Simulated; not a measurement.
# H: scans of the energy surface, part 2 of 3

This session takes H and sets out to break the symmetry and see whether a relaxation comes back.

DFT PBE, scalar-relativistic, plane waves, PAW. Earlier steps stand in the parts before.

**5. Relaxing from there**

Contents of input.yaml:

```yaml
crystal:
  lattice:
    - [2.1302124497, -2.9264139114, -0.0949219366]
    - [1.5177577787, 2.5455687361, 0.1716173952]
    - [0.1465471842, 0.316696775, 7.1997020812]
  atoms:
    - { symbol: H, position: [0.554252998, 0.414030466, 0.9909265985] }
    - { symbol: H, position: [0.4751312497, 0.6335354481, 0.0182638407] }
    - { symbol: H, position: [0.4446309251, 0.6387093355, 0.4459857063] }
    - { symbol: H, position: [0.5259848272, 0.3137247504, 0.5448238545] }
basis:
  ecutwfc: 420
kpoints:
  mp_grid: { grid: [8, 8, 4] }
hamiltonian:
  xc: pbe
scf:
  occupations: { method: gaussian, width: 0.05 }
output:
  forces: true
  stress: true
  eigenvalues: true
relax:
  adjacent_minimum: "off"
  f_tol: 0.01
  max_steps: 80
  cell: { stress_tol: 0.1 }
```

The run is started by

```sh
dft run input.yaml --threads 1 --pin off --max-ram 2560MiB --backend cpu --events-out ev --progress --plain --runs-dir out
```

The program printed:

```text
Warning: RAYON_NUM_THREADS=1 ignored (pool sized by the plan → 1); use --threads N
Engine: dft, x86_64-unknown-linux-gnu
Pseudopotentials: kind: paw
Pseudopotential: H, paw, valence charge 1, recommended cutoff 420 eV (normal), H.paw
Functional definition: PBE
  parameter kappa = 0.804
  parameter beta = 0.06672455060314922
  exchange = pbe_x(kappa = kappa, mu = beta*pi^2/3)
  correlation = pbe_c(beta = beta)
Crystal: 4 atoms, lattice volume = 70.820 Å³
Basis set: ecut = 420 eV, 1365 PW (Γ), exchange–correlation on 50×40×100 points (8 copies of the dense FFT grid, shifted against one another)
Bands: 6, of which v1, the nominal top of the filled ones, is band 2 counted from 1 (1 counted from 0)
Symmetry: 1 space group operations
Space group: P1 (ITA 1), of the structure as read, at distance tolerance 4.1e-5 Å
k-points: 132 of 256 (time reversal used)
Non-local potential: H, projectors of the file, l = 0: 2, l = 1: 1
PAW form: soft (Blöchl's): semilocal exchange-correlation on the pseudo side does not see the compensation charge
PAW one-centre angular grid: H, 110 points (default); XC on 64 Gauss nodes
Initial density: superposition of atomic densities (neutral atoms: chi_scale 0, normalization atom), corrected by the library's trained network
Initial wavefunctions: pseudopotential atomic-orbital guess
Functional: x = pbe(κ = 0.804, μ = 0.2195149727645171), c = pbe(β = 0.06672455060314922)
SCF iter   1: F=—  HF=-61.546160 eV  |F-HF|=—  |Δ(HF+E_count)|=         —  Δρ=1.95e-3  dr2=1.88e-3  ethr=1.77e-3  ⟨swp⟩=3.4  Hψ=6336  notcnv=0
preconditioner: auto → none  [insulator: Δε(μ)=4.126 eV  Ē_g=10.346 eV  σ=0.050 eV  W_gap=1.00  n_scr=2 (ndim 8)  ℏωp=8.8 eV  f_vac=0.136  D(μ)=0.00/eV (n_scr^D=0)  ε∞_Penn≈1.7]
SCF iter   2: F=—  HF=-61.547483 eV  |F-HF|=—  |Δ(HF+E_count)|=   1.32e-3  Δρ=9.99e-4  dr2=4.96e-4  ethr=4.69e-5  ⟨swp⟩=2.0  Hψ=2169  notcnv=0
SCF iter   3: F=—  HF=-61.547936 eV  |F-HF|=—  |Δ(HF+E_count)|=   4.53e-4  Δρ=8.72e-5  dr2=5.36e-6  ethr=1.24e-5  ⟨swp⟩=2.9  Hψ=1285  notcnv=0
SCF iter   4: F=—  HF=-61.547935 eV  |F-HF|=—  |Δ(HF+E_count)|=   4.14e-7  Δρ=2.91e-5  dr2=3.87e-7  ethr=1.34e-7  ⟨swp⟩=1.9  Hψ=956  notcnv=0
iter 5 did not close the SCF: its close was put off for the readings that it lacked (scf_convergence_deferred on its scf_iter line)
SCF iter   5: F=-61.547935 eV  HF=-61.547935 eV  |F-HF|=7.52e-8  |Δ(HF+E_count)|=   7.16e-8  Δρ=1.09e-5  dr2=4.92e-8  ethr=9.68e-9  ⟨swp⟩=1.7  Hψ=938  notcnv=0
SCF iter   6: F=-61.547935 eV  HF=-61.547935 eV  |F-HF|=4.89e-10  |Δ(HF+E_count)|=   8.85e-8  Δρ=1.86e-6  dr2=2.19e-9  ethr=1.23e-9  ⟨swp⟩=2.0  Hψ=2512  notcnv=0
SCF 1 converged in 6 iterations: F = -61.547935 eV  dr2 = 2.19e-9
relax step   1: F+E_penalty+E_count = -61.54793540 eV  Δ(F+E_penalty+E_count) = +0.000e0 eV  max|allowed force component| = 3.600e0 eV/Å  Δτ_max = 0.0000 Å  P = -5.839 GPa  Ω = 70.820 Å³  (6 SCF iters, dr2 threshold 1.00e-7 eV, accepted)
[... from here on, the SCF cycles and remarks between the steps are left out ...]
relax step   2: F+E_penalty+E_count = -63.37129315 eV  Δ(F+E_penalty+E_count) = -1.823e0 eV  max|allowed force component| = 2.049e0 eV/Å  Δτ_max = 0.1993 Å  P = -1.685 GPa  Ω = 69.695 Å³  energy of the carried Pulay correction = +7.225e-4 eV  (6 SCF iters, dr2 threshold 4.00e-7 eV, accepted)
relax step   3: F+E_penalty+E_count = -60.93364959 eV  Δ(F+E_penalty+E_count) = +2.438e0 eV  max|allowed force component| = 2.136e1 eV/Å  Δτ_max = 0.1901 Å  P = +9.139 GPa  Ω = 70.157 Å³  energy of the carried Pulay correction = +4.246e-4 eV  (6 SCF iters, dr2 threshold 4.00e-7 eV, rejected (line search))
relax step   4: F+E_penalty+E_count = -63.46617423 eV  Δ(F+E_penalty+E_count) = -9.488e-2 eV  max|allowed force component| = 1.271e0 eV/Å  Δτ_max = 0.0387 Å  P = -0.952 GPa  Ω = 70.202 Å³  energy of the carried Pulay correction = +3.955e-4 eV  (8 SCF iters, accepted)
relax step   5: F+E_penalty+E_count = -63.50947158 eV  Δ(F+E_penalty+E_count) = -4.330e-2 eV  max|allowed force component| = 4.032e-1 eV/Å  Δτ_max = 0.0402 Å  P = -0.276 GPa  Ω = 70.817 Å³  energy of the carried Pulay correction = +1.977e-6 eV  (5 SCF iters, dr2 threshold 4.00e-7 eV, accepted)
relax step   6: F+E_penalty+E_count = -63.51494203 eV  Δ(F+E_penalty+E_count) = -5.470e-3 eV  max|allowed force component| = 5.375e-3 eV/Å  Δτ_max = 0.0713 Å  P = -0.013 GPa  Ω = 71.961 Å³  energy of the carried Pulay correction = -7.221e-4 eV  (5 SCF iters, dr2 threshold 4.00e-7 eV, accepted)
relax step   7: F+E_penalty+E_count = -63.51503841 eV  Δ(F+E_penalty+E_count) = -9.638e-5 eV  max|allowed force component| = 7.537e-2 eV/Å  Δτ_max = 0.0251 Å  P = -0.042 GPa  Ω = 72.175 Å³  energy of the carried Pulay correction = -8.562e-4 eV  (6 SCF iters, accepted)
relax step   8: F+E_penalty+E_count = -63.51521773 eV  Δ(F+E_penalty+E_count) = -1.793e-4 eV  max|allowed force component| = 7.386e-2 eV/Å  Δτ_max = 0.0156 Å  P = -0.073 GPa  Ω = 72.175 Å³  energy of the carried Pulay correction = -8.563e-4 eV  (4 SCF iters, dr2 threshold 3.55e-7 eV, accepted)
relax step   9: F+E_penalty+E_count = -63.51596689 eV  Δ(F+E_penalty+E_count) = -7.492e-4 eV  max|allowed force component| = 2.081e-3 eV/Å  Δτ_max = 0.0228 Å  P = -0.017 GPa  Ω = 71.659 Å³  energy of the carried Pulay correction = -5.321e-4 eV  (4 SCF iters, dr2 threshold 3.41e-7 eV, accepted)
relax step  10: F+E_penalty+E_count = -63.51623064 eV  Δ(F+E_penalty+E_count) = -2.637e-4 eV  max|allowed force component| = 1.076e-1 eV/Å  Δτ_max = 0.0430 Å  P = -0.118 GPa  Ω = 71.170 Å³  energy of the carried Pulay correction = -2.227e-4 eV  (6 SCF iters, rejected (line search))
relax step  11: F+E_penalty+E_count = -63.51642869 eV  Δ(F+E_penalty+E_count) = -4.618e-4 eV  max|allowed force component| = 2.284e-2 eV/Å  Δτ_max = 0.0160 Å  P = -0.004 GPa  Ω = 71.206 Å³  energy of the carried Pulay correction = -2.455e-4 eV  (6 SCF iters, accepted)
relax step  12: F+E_penalty+E_count = -63.51722964 eV  Δ(F+E_penalty+E_count) = -8.010e-4 eV  max|allowed force component| = 9.365e-2 eV/Å  Δτ_max = 0.0598 Å  P = -0.081 GPa  Ω = 69.873 Å³  energy of the carried Pulay correction = +6.074e-4 eV  (5 SCF iters, dr2 threshold 3.26e-8 eV, rejected (line search))
relax step  13: F+E_penalty+E_count = -63.51702023 eV  Δ(F+E_penalty+E_count) = -5.915e-4 eV  max|allowed force component| = 2.084e-2 eV/Å  Δτ_max = 0.0217 Å  P = +0.004 GPa  Ω = 70.553 Å³  energy of the carried Pulay correction = +1.704e-4 eV  (6 SCF iters, accepted)
relax step  14: F+E_penalty+E_count = -63.51756788 eV  Δ(F+E_penalty+E_count) = -5.477e-4 eV  max|allowed force component| = 4.516e-2 eV/Å  Δτ_max = 0.0329 Å  P = -0.058 GPa  Ω = 69.707 Å³  energy of the carried Pulay correction = +7.149e-4 eV  (5 SCF iters, dr2 threshold 2.71e-8 eV, accepted)
relax step  15: F+E_penalty+E_count = -63.51735050 eV  Δ(F+E_penalty+E_count) = +2.174e-4 eV  max|allowed force component| = 1.391e-2 eV/Å  Δτ_max = 0.0190 Å  P = +0.006 GPa  Ω = 70.161 Å³  energy of the carried Pulay correction = +4.222e-4 eV  (4 SCF iters, dr2 threshold 1.27e-7 eV, accepted)
relax step  16: F+E_penalty+E_count = -63.51746203 eV  Δ(F+E_penalty+E_count) = -1.115e-4 eV  max|allowed force component| = 1.252e-2 eV/Å  Δτ_max = 0.0082 Å  P = -0.010 GPa  Ω = 70.025 Å³  energy of the carried Pulay correction = +5.094e-4 eV  (5 SCF iters, dr2 threshold 1.21e-8 eV, accepted)
relax step  17: F+E_penalty+E_count = -63.51757253 eV  Δ(F+E_penalty+E_count) = -1.105e-4 eV  max|allowed force component| = 1.913e-2 eV/Å  Δτ_max = 0.0107 Å  P = -0.022 GPa  Ω = 69.887 Å³  energy of the carried Pulay correction = +5.987e-4 eV  (5 SCF iters, dr2 threshold 9.80e-9 eV, accepted)
relax step  18: F+E_penalty+E_count = -63.51763517 eV  Δ(F+E_penalty+E_count) = -6.264e-5 eV  max|allowed force component| = 1.323e-2 eV/Å  Δτ_max = 0.0097 Å  P = -0.012 GPa  Ω = 69.823 Å³  energy of the carried Pulay correction = +6.397e-4 eV  (5 SCF iters, dr2 threshold 2.29e-8 eV, accepted)
relax step  19: F+E_penalty+E_count = -63.51765716 eV  Δ(F+E_penalty+E_count) = -2.198e-5 eV  max|allowed force component| = 3.517e-3 eV/Å  Δτ_max = 0.0081 Å  P = -0.001 GPa  Ω = 69.817 Å³  energy of the carried Pulay correction = +6.438e-4 eV  (5 SCF iters, dr2 threshold 1.09e-8 eV, accepted)
relax step  20: F+E_penalty+E_count = -63.51771176 eV  Δ(F+E_penalty+E_count) = -5.460e-5 eV  max|allowed force component| = 2.584e-2 eV/Å  Δτ_max = 0.0252 Å  P = -0.030 GPa  Ω = 69.732 Å³  energy of the carried Pulay correction = +6.989e-4 eV  (6 SCF iters, rejected (line search))
relax step  21: F+E_penalty+E_count = -63.51766635 eV  Δ(F+E_penalty+E_count) = -9.191e-6 eV  max|allowed force component| = 1.017e-2 eV/Å  Δτ_max = 0.0123 Å  P = +0.011 GPa  Ω = 69.829 Å³  energy of the carried Pulay correction = +6.362e-4 eV  (6 SCF iters, accepted)
relax step  22: F+E_penalty+E_count = -63.51770608 eV  Δ(F+E_penalty+E_count) = -3.973e-5 eV  max|allowed force component| = 1.181e-2 eV/Å  Δτ_max = 0.0327 Å  P = -0.003 GPa  Ω = 69.815 Å³  energy of the carried Pulay correction = +6.450e-4 eV  (6 SCF iters, dr2 threshold 6.46e-9 eV, accepted)
relax step  23: F+E_penalty+E_count = -63.51770872 eV  Δ(F+E_penalty+E_count) = -2.640e-6 eV  max|allowed force component| = 1.004e-2 eV/Å  Δτ_max = 0.0138 Å  P = -0.012 GPa  Ω = 69.830 Å³  energy of the carried Pulay correction = +6.358e-4 eV  (5 SCF iters, dr2 threshold 8.72e-9 eV, accepted)
relax step  24: F+E_penalty+E_count = -63.51768795 eV  Δ(F+E_penalty+E_count) = +2.077e-5 eV  max|allowed force component| = 1.512e-2 eV/Å  Δτ_max = 0.0166 Å  P = +0.008 GPa  Ω = 69.891 Å³  energy of the carried Pulay correction = +5.962e-4 eV  (5 SCF iters, dr2 threshold 6.30e-9 eV, accepted)
relax step  25: F+E_penalty+E_count = -63.51769607 eV  Δ(F+E_penalty+E_count) = -8.125e-6 eV  max|allowed force component| = 7.520e-3 eV/Å  Δτ_max = 0.0469 Å  P = +0.006 GPa  Ω = 69.946 Å³  energy of the carried Pulay correction = +5.607e-4 eV  (6 SCF iters, dr2 threshold 1.43e-8 eV, accepted)
relax step  26: F+E_penalty+E_count = -63.51857641 eV  Δ(F+E_penalty+E_count) = -8.803e-4 eV  max|allowed force component| = 9.357e-3 eV/Å  Δτ_max = 0.0000 Å  P = +0.037 GPa  Ω = 69.946 Å³  stress off target by 1.26e-1 GPa  SCF on the basis re-selected at this cell (its energy is not comparable with the rows above)  (5 SCF iters)
relax step  27: F+E_penalty+E_count = -63.51842214 eV  Δ(F+E_penalty+E_count) = +1.543e-4 eV  max|allowed force component| = 6.697e-2 eV/Å  Δτ_max = 0.1515 Å  P = +0.000 GPa  Ω = 70.177 Å³  energy of the carried Pulay correction = -1.812e-4 eV  (6 SCF iters, dr2 threshold 3.97e-8 eV, accepted)
relax step  28: F+E_penalty+E_count = -63.51693133 eV  Δ(F+E_penalty+E_count) = +1.491e-3 eV  max|allowed force component| = 1.918e-1 eV/Å  Δτ_max = 0.1958 Å  P = -0.151 GPa  Ω = 70.930 Å³  energy of the carried Pulay correction = -7.741e-4 eV  (6 SCF iters, dr2 threshold 2.80e-7 eV, rejected (line search))
relax step  29: F+E_penalty+E_count = -63.51860684 eV  Δ(F+E_penalty+E_count) = -1.847e-4 eV  max|allowed force component| = 9.164e-2 eV/Å  Δτ_max = 0.0476 Å  P = +0.064 GPa  Ω = 70.410 Å³  energy of the carried Pulay correction = -3.605e-4 eV  (7 SCF iters, accepted)
relax step  30: F+E_penalty+E_count = -63.51890894 eV  Δ(F+E_penalty+E_count) = -3.021e-4 eV  max|allowed force component| = 5.053e-2 eV/Å  Δτ_max = 0.0436 Å  P = +0.017 GPa  Ω = 70.578 Å³  energy of the carried Pulay correction = -4.880e-4 eV  (5 SCF iters, dr2 threshold 4.00e-7 eV, accepted)
relax step  31: F+E_penalty+E_count = -63.51884613 eV  Δ(F+E_penalty+E_count) = +6.281e-5 eV  max|allowed force component| = 7.868e-2 eV/Å  Δτ_max = 0.1464 Å  P = +0.003 GPa  Ω = 70.884 Å³  energy of the carried Pulay correction = -7.172e-4 eV  (6 SCF iters, dr2 threshold 1.60e-7 eV, accepted)
relax step  32: F+E_penalty+E_count = -63.51921256 eV  Δ(F+E_penalty+E_count) = -3.664e-4 eV  max|allowed force component| = 7.951e-2 eV/Å  Δτ_max = 0.1480 Å  P = -0.084 GPa  Ω = 70.737 Å³  energy of the carried Pulay correction = -5.937e-4 eV  (6 SCF iters, dr2 threshold 3.87e-7 eV, accepted)
relax step  33: F+E_penalty+E_count = -63.51941699 eV  Δ(F+E_penalty+E_count) = -2.044e-4 eV  max|allowed force component| = 2.215e-2 eV/Å  Δτ_max = 0.0759 Å  P = -0.029 GPa  Ω = 70.874 Å³  energy of the carried Pulay correction = -7.013e-4 eV  (5 SCF iters, dr2 threshold 3.95e-7 eV, accepted)
relax step  34: F+E_penalty+E_count = -63.51930763 eV  Δ(F+E_penalty+E_count) = +1.094e-4 eV  max|allowed force component| = 6.186e-2 eV/Å  Δτ_max = 0.0773 Å  P = -0.056 GPa  Ω = 71.024 Å³  energy of the carried Pulay correction = -8.110e-4 eV  (6 SCF iters, dr2 threshold 3.07e-8 eV, accepted)
relax step  35: F+E_penalty+E_count = -63.51953093 eV  Δ(F+E_penalty+E_count) = -2.233e-4 eV  max|allowed force component| = 8.613e-3 eV/Å  Δτ_max = 0.0204 Å  P = -0.013 GPa  Ω = 70.911 Å³  energy of the carried Pulay correction = -7.226e-4 eV  (4 SCF iters, dr2 threshold 2.39e-7 eV, accepted)
relax step  36: F+E_penalty+E_count = -63.52078303 eV  Δ(F+E_penalty+E_count) = -1.252e-3 eV  max|allowed force component| = 7.835e-3 eV/Å  Δτ_max = 0.0000 Å  P = +0.002 GPa  Ω = 70.911 Å³  stress off target by 4.91e-2 GPa  SCF on the basis re-selected at this cell (its energy is not comparable with the rows above)  (5 SCF iters)
basis re-selected at this cell: Δ(F+E_penalty+E_count) = -1.252e-3 eV, ΔP = +0.015 GPa vs the last step (what re-selecting the basis moved, of the pressure what is left beyond the Pulay correction that the steps carried, after the strain that the cell walked since its last selection, with what the two solves' SCF thresholds leave and, on support functions, any second-order correction that the steps lacked; it is no measure of the basis error at this ecutwfc). This SCF's stress stands 4.91e-2 GPa from its target on what of the cell is left free (relax.cell.stress_tol is 1.00e-1 GPa) and its largest allowed force component is 7.84e-3 eV/Å (relax.f_tol is 1.00e-2 eV/Å): within both
SCF converged after 5 iterations
Free energy (F): -63.520783 eV
Harris-Foulkes:  -63.520783 eV  (|F-HF|=3.14e-10)
Internal energy: -63.520783 eV  (E = F + TS)
E sigma→0 (E₀):  -63.520783 eV
Fermi energy:    -4.439232 eV
--- Per-component energies (eV) ---
  E_band       = -37.306134
  E_kinetic    = 53.542226
  E_local      = -102.035336  (includes V_loc(G=0)·N_el)
  E_nonlocal   = 6.752902
  E_hartree    = 26.173157
  E_xc         = -35.101882
  E_vxc        = -45.087226  (∫ρ·V_xc dr)
  E_paw        = -2.279126  (= ΣΔE_a)
  E_vpaw       = -2.820046  (= ΣTr[D̂ρ^β])
  E_aug_tail   = -0.005021  (compensation charges beyond the density's cutoff)
  E_ewald      = -10.567703
  E_smearing   = -0.000000  (= −TS)
  E_closure    = 0.000000  (closes the sum)
  Σ components = -63.520783   (vs F -63.520783, Δ=0.00e0)
--- Forces (eV/Å), atoms counted from 1 ---
  atom   1  H     -0.00014165     0.00409741     0.00548596
  atom   2  H      0.00015011    -0.00383992    -0.00490575
  atom   3  H      0.00038147     0.00757762    -0.00494539
  atom   4  H     -0.00039075    -0.00783529     0.00436505
  max |Σ_I F_I| component: 8.26e-7 eV/Å
--- Stress (GPa, compression-positive) ---
        0.006850       0.031742       0.003117
        0.031742       0.024814      -0.007541
        0.003117      -0.007541      -0.024867
  P = ⅓ Tr σ = 0.0023 GPa (0.023 kbar)
--- Band table (eV; the first three rows and the last of 132) ---
  k-point 0: bands = ["-10.1067", "-9.5622", "0.0357", "2.6727", "5.7228", "6.8039"]
  k-point 1: bands = ["-10.0428", "-9.6409", "0.3613", "2.2296", "5.7794", "6.6778"]
  k-point 2: bands = ["-9.9328", "-9.7655", "1.0385", "1.4396", "5.8394", "6.5607"]
  k-point 131: bands = ["-9.0468", "-8.9368", "0.6312", "1.3262", "4.6751", "5.5971"]
--- Relaxed structure (34 steps of the walk, 29 accepted, 2 SCFs on fresh bases) ---
  F+E_penalty+E_count = -63.52078303 eV   max|allowed force component| = 7.835e-3 eV/Å   (the final SCF, on the basis selected at the relaxed cell)
  cell:  # Å, volume = 70.9114 Å³
    - [1.944849963676238, -2.912733152418199, -0.2067978391876936]
    - [1.7361749478878863, 2.7917139648098543, 0.2839417490027942]
    - [0.2152375011492642, 0.6619022549074232, 6.824822629755228]
  atoms:
    - { symbol: H, position: [0.554644751175917, 0.6131120305095805, 0.9485998008886212] }
    - { symbol: H, position: [0.47506643695949985, 0.7115609540040201, 0.016607931306259354] }
    - { symbol: H, position: [0.43682470078673225, 0.4095340657817441, 0.48431338017813924] }
    - { symbol: H, position: [0.5334641110778516, 0.26579294970465617, 0.5504788876269804] }
```

Wall time 1.8 min (1 thread of Intel Xeon 6975P-C (Granite Rapids), shared host); peak memory 0.46 GiB.

Relaxation path:

```csv
step,energy from step 1 (eV/cell),largest force component (eV/Å),pressure (GPa),volume (Å³)
1,0.0000,3.5996,-5.84,70.82
2,-1.8234,2.0486,-1.68,69.70
3,0.6143,21.3560,9.14,70.16
4,-1.9182,1.2706,-0.95,70.20
5,-1.9615,0.4032,-0.28,70.82
6,-1.9670,0.0054,-0.01,71.96
7,-1.9671,0.0754,-0.04,72.18
8,-1.9673,0.0739,-0.07,72.18
9,-1.9680,0.0021,-0.02,71.66
10,-1.9683,0.1076,-0.12,71.17
11,-1.9685,0.0228,0.00,71.21
12,-1.9693,0.0936,-0.08,69.87
13,-1.9691,0.0208,0.00,70.55
14,-1.9696,0.0452,-0.06,69.71
15,-1.9694,0.0139,0.01,70.16
16,-1.9695,0.0125,-0.01,70.03
17,-1.9696,0.0191,-0.02,69.89
18,-1.9697,0.0132,-0.01,69.82
19,-1.9697,0.0035,0.00,69.82
20,-1.9698,0.0258,-0.03,69.73
21,-1.9697,0.0102,0.01,69.83
22,-1.9698,0.0118,0.00,69.82
23,-1.9698,0.0100,-0.01,69.83
24,-1.9698,0.0151,0.01,69.89
25,-1.9698,0.0075,0.01,69.95
26,-1.9706,0.0094,0.04,69.95
27,-1.9705,0.0670,0.00,70.18
28,-1.9690,0.1918,-0.15,70.93
29,-1.9707,0.0916,0.06,70.41
30,-1.9710,0.0505,0.02,70.58
31,-1.9709,0.0787,0.00,70.88
32,-1.9713,0.0795,-0.08,70.74
33,-1.9715,0.0221,-0.03,70.87
34,-1.9714,0.0619,-0.06,71.02
35,-1.9716,0.0086,-0.01,70.91
36,-1.9728,0.0078,0.00,70.91
```

Step 1 is the start. Steps 26, 36 each repeat the geometry before them on a plane-wave basis chosen anew, so the energy can jump there without any move. Steps 3, 10, 12, 20, 28 were tried and not accepted. The walk judges its steps with a correction for the finite basis (Pulay term) that this column leaves out, so accepted steps can climb here and lower ones be refused.

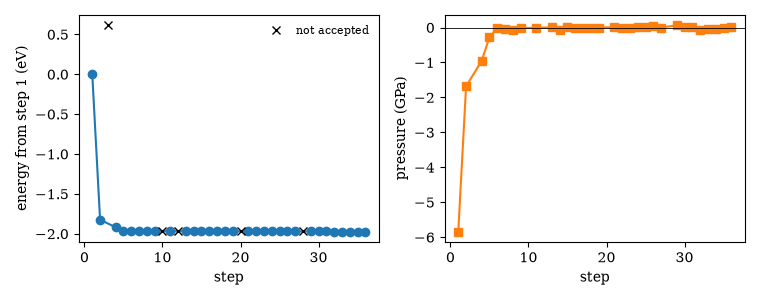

Energy and pressure along the relaxation.

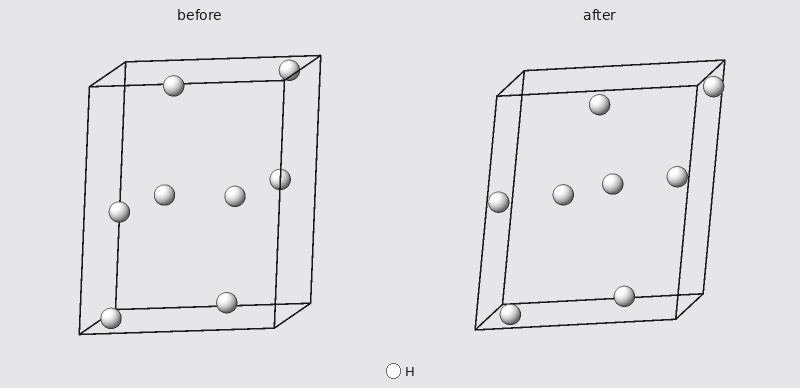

The structure before (left) and after (right) the relaxation, drawn at the same scale.

|  | before | after | change |
| --- | --- | --- | --- |
| a (Å) | 3.621 | 3.508 | -3.1 % |
| b (Å) | 2.969 | 3.300 | +11.2 % |
| c (Å) | 7.208 | 6.860 | -4.8 % |
| α (°) | 83.93 | 79.41 | -5.4 % |
| β (°) | 92.85 | 96.97 | +4.4 % |
| γ (°) | 113.19 | 114.57 | +1.2 % |
| volume (Å³/atom) | 17.70 | 17.73 | +0.1 % |
| shortest distance (Å) | 0.852 | 0.750 | -11.9 % |
| space group (0.01 Å) | P1 | P1 | same |

**6. The disturbance**

All atoms moved at random, sigma 0.4 Å a component. Displacements in the unstrained cell, with the mean shift removed:

| atom | ux (Å) | uy (Å) | uz (Å) |
| --- | --- | --- | --- |
| H1 | -0.087 | -0.184 | 0.992 |
| H2 | -0.084 | -0.090 | 0.416 |
| H3 | 0.305 | 0.001 | -0.862 |
| H4 | -0.134 | 0.273 | -0.545 |

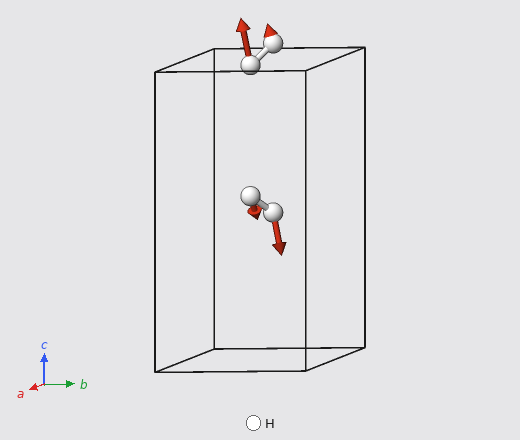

The displacements as arrows, enlarged. Each atom of the cell is drawn once.

**7. The disturbed cell, one point**

Contents of input.yaml:

```yaml
crystal:
  lattice:
    - [1.7729926622, -2.8512311772, 0.0]
    - [1.7729926622, 2.8512311772, 0.0]
    - [0.0, 0.0, 6.7755532558]
  atoms:
    - { symbol: H, position: [0.5617991952, 0.3892913692, 1.1147082492] }
    - { symbol: H, position: [0.4382241559, 0.5144257061, 0.0930575422] }
    - { symbol: H, position: [0.5317701326, 0.6401271991, 0.341015858] }
    - { symbol: H, position: [0.4682065163, 0.4561557256, 0.4512183506] }
basis:
  ecutwfc: 420
kpoints:
  mp_grid: { grid: [8, 8, 4] }
hamiltonian:
  xc: pbe
scf:
  occupations: { method: gaussian, width: 0.05 }
output:
  forces: true
  stress: true
  eigenvalues: true
```

The run is started by

```sh
dft run input.yaml --threads 1 --pin off --max-ram 2560MiB --backend cpu --events-out ev --progress --plain --runs-dir out
```

The program printed (excerpt; [...] marks lines left out):

```text
Warning: RAYON_NUM_THREADS=1 ignored (pool sized by the plan → 1); use --threads N
[...]
[... 3 set-up lines as earlier in the session ...]
[...]
Crystal: 4 atoms, lattice volume = 68.504 Å³
Basis set: ecut = 420 eV, 1347 PW (Γ), exchange–correlation on 48×48×96 points (8 copies of the dense FFT grid, shifted against one another)
[...]
  atom   2  H     -0.05785366     0.77582792    -0.68954678
  atom   3  H     -1.72904429    -1.33826782     3.56123000
  atom   4  H      1.81933093     1.46450154    -2.60748705
[...]
--- Stress (GPa, compression-positive) ---
       -1.709677      -1.397647       3.520696
       -1.397647       0.450741       2.744238
        3.520696       2.744238      -0.929088
  P = ⅓ Tr σ = -0.7293 GPa (-7.293 kbar)
--- Band table (eV; the first three rows and the last of 132) ---
  k-point 0: bands = ["-11.0580", "-8.0502", "-0.1580", "3.4912", "5.2084", "6.8588"]
[...]
```

Wall time 2.5 s (1 thread of Intel Xeon 6975P-C (Granite Rapids), shared host); peak memory 0.42 GiB.

[end of part 2 of 3]
